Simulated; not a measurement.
# Atoms in CuRh₂O₄

CuRh₂O₄ (space group Fd3̄m, No. 227), with a = 8.596 Å. This is the relaxed structure, by PBE.

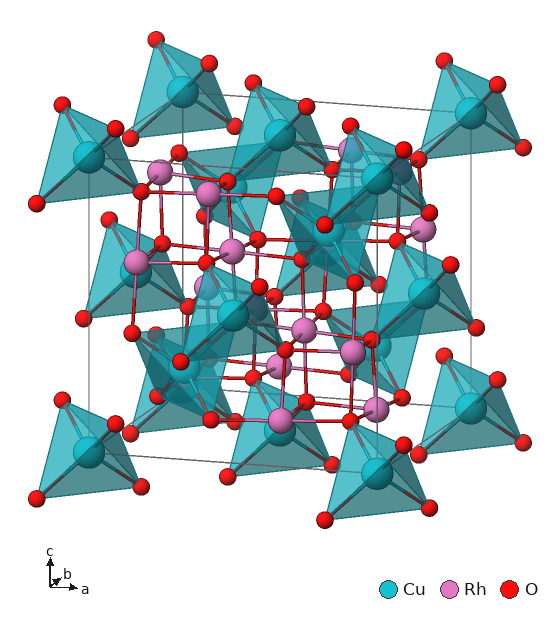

The Cu atoms sit inside the shaded polyhedra. Thin lines mark the conventional cell. Atoms beyond the cell are drawn where they complete the neighbours of those inside.

Each Cu has four O neighbours, 2.04 Å away, at the corners of a regular tetrahedron. Around each Rh lie six O, at the corners of a distorted octahedron, 2.05 Å away. No two CuO₄ tetrahedra have an atom in common. The RhO₆ octahedra share edges with one another. Each O is bound to one Cu and three Rh. Taken together, the bonds run through the whole crystal in three dimensions.

With 8 formula units in a cell of 635.3 Å³ the density is 6.97 g/cm³. The relaxed cell's volume is 5.4 % larger than the measured one.

Cost of the run (cell relaxation, PBE, spin-polarised, CuRh2O4, 14 atoms, k-mesh 6×6×6, cutoff 420 eV): 4.3 min of wall time on 4 threads of Arm Neoverse V1, shared host.
